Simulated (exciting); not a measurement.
# The Cd L₃ edge of CdS from the Bethe–Salpeter equation

Greenockite (CdS) in the hexagonal space group P6₃mc, a = 4.150 Å and c = 6.737 Å. The absorbing Cd atom has four S at 2.53 to 2.54 Å as nearest neighbours. The Cd L₃ edge comes from the Bethe–Salpeter equation on PBE bands in exciting, an all-electron program, with 35 empty bands on 4 × 4 × 2 k-points and a Lorentzian half width of 1.25 eV. One curve leaves out the interaction between the excited electron and the core hole.

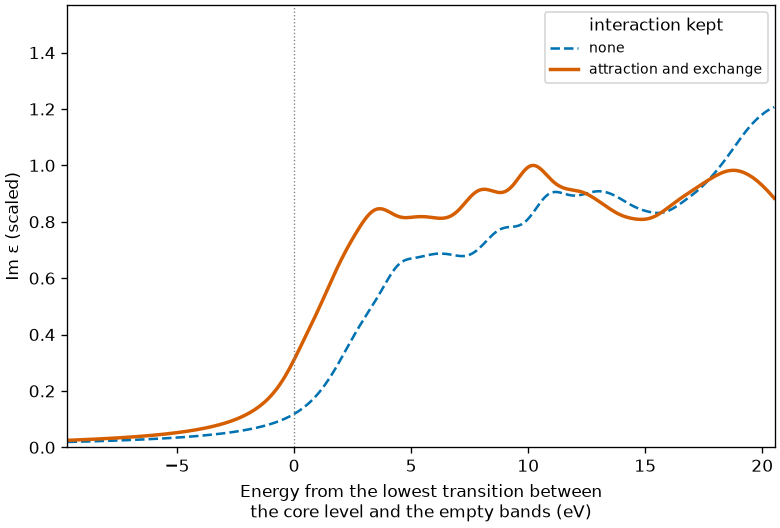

In the range drawn the curve without any interaction is highest at the end of the range, the one with the full interaction at 10.2 and 18.8 eV. Of the absorption drawn, the part below 3 eV rises from 8 to 14 %: the attraction between the electron and the hole moves weight down. The first bright line lies 0.4 eV above the plot's zero but 0.7 eV below the lowest transition that this mesh of k-points holds: the core hole attracts the electron, but whether it binds it this run doesn't tell. On 32 k-points such energies aren't converged. Leaving out the exchange part of the interaction changes the curve by at most 1 % of its height. Small wiggles at higher energy come partly from the coarse mesh. Absolute edge energies aren't given, since Kohn–Sham levels miss them by far.

Values given without a source come from calculations.

Measured cost of this study's runs, whether or not they are used above (exciting, PBE, LAPW, CdS, 4 atoms, k-mesh 4×4×2), on shared hosts:

| run | empty bands | hardware | runs | wall time |
| --- | --- | --- | --- | --- |
| SCF | – | 4 MPI ranks of Intel Xeon at 2.70GHz | 2 | 39 to 45 s each |
| core-level BSE | 35 | 4 MPI ranks of Intel Xeon at 2.70GHz | 1 | 19 min |
| independent-particle core spectrum, from stored matrix elements | 35 | 4 threads of Intel Xeon at 2.70GHz | 1 | 3 s |
| core-level BSE without exchange, from stored matrix elements | 35 | 4 threads of Intel Xeon at 2.70GHz | 1 | 2.1 min |

Each time is that of one step. Some steps read the files of earlier runs, which need not all be listed here.
